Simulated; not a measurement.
**TiAl: density, localisation and related maps**

Input file:

```
crystal:
  lattice:
    - [2.917, 0.0, 0.0]
    - [-1.4585, 2.5261961028, 0.0]
    - [0.0, 0.0, 4.9273]
  atoms:
    - { symbol: Ti, position: [0.0, 0.0, 0.0] }
    - { symbol: Al, position: [0.3333333333, 0.6666666667, 0.5] }
basis:
  ecutwfc: 520.0
kpoints:
  mp_grid: { grid: [18, 18, 10] }
hamiltonian:
  xc: pbe
  pseudopotentials: { kind: paw, paw: { folder: soft_1 } }
scf:
  occupations: { method: gaussian, width: 0.15 }
output:
  forces: true
  stress: true
  eigenvalues: true
  write_density: true
  write_potential: true
  elf: true
  volumetric_format: npy
```

Command:

```sh
dft run input.yaml --threads 1 --pin off --max-ram 2048MiB --backend cpu --events-out ev --progress --plain --runs-dir out
```

Below, planes, directions and counts refer to the conventional cell (a = 2.92 Å, b = 2.92 Å, c = 4.93 Å, α = 90.00°, β = 90.00°, γ = 120.00°).

Space group P-6m2; a structure from a database of computed crystals, not necessarily the ambient phase; computed pressure about −8 GPa in this cell; computed without spin polarisation; PAW files of the earlier set (soft_1).

Level of theory: DFT PBE, scalar-relativistic, plane waves, PAW.

Core electrons are frozen (PAW), and the valence fields are smoothed inside the atomic spheres.

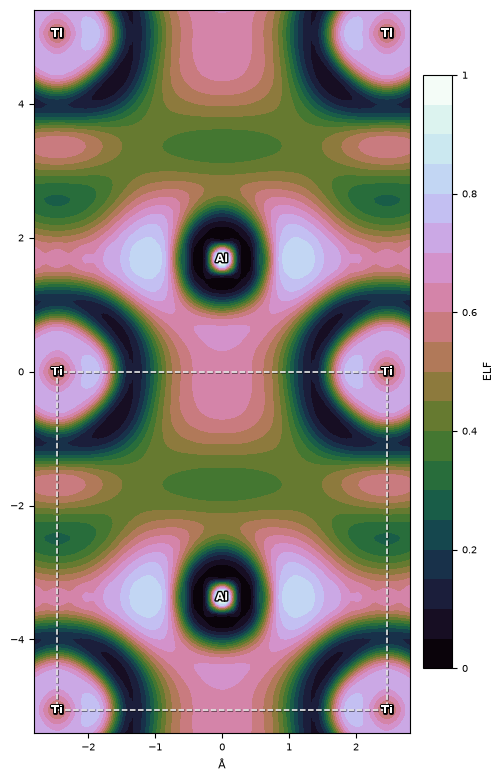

Figure 1. Electron localisation function on the (110) plane of the conventional cell.

> What does the map show?

- The section cuts through Ti and Al sites.
- Ti–Al (2.98 Å): the ELF is about 0.40 at the midpoint.
- The features right at Ti lie inside the PAW spheres, where the map follows smoothed inner orbitals and isn't to be read closely.

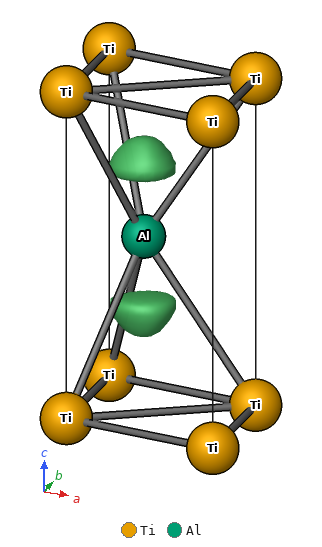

Figure 2. Isosurface of the electron localisation function at 0.75 (green), seen slightly off an axis. Core shells and regions of very low density are left out. Sticks mark near contacts.

> Identify the bonds, lone pairs and shells in this picture.

The ELF exceeds this value in two pockets between the atoms, centred on no nucleus (multi-centre or interstitial), counted in one cell of 2 atoms. Any copies at cell faces, edges or corners count once. Profiles from the grid: Ti–Ti (2.92 Å): the ELF is about 0.30 at the midpoint; no shared electron pair shows on this line. Al–Al (2.92 Å): the ELF is about 0.55 at the midpoint.

> Does the calculation make it a metal, or give it a gap?

It is metallic or semimetallic at this level of theory: no gap opens.

Run time: a run of the PBE single point behind this (2 atoms in its input) needed 4.5 s on one thread of AMD EPYC 9R45 (Zen 5), with a peak memory of 0.5 GiB. The host was shared with other jobs. The program was a development build.
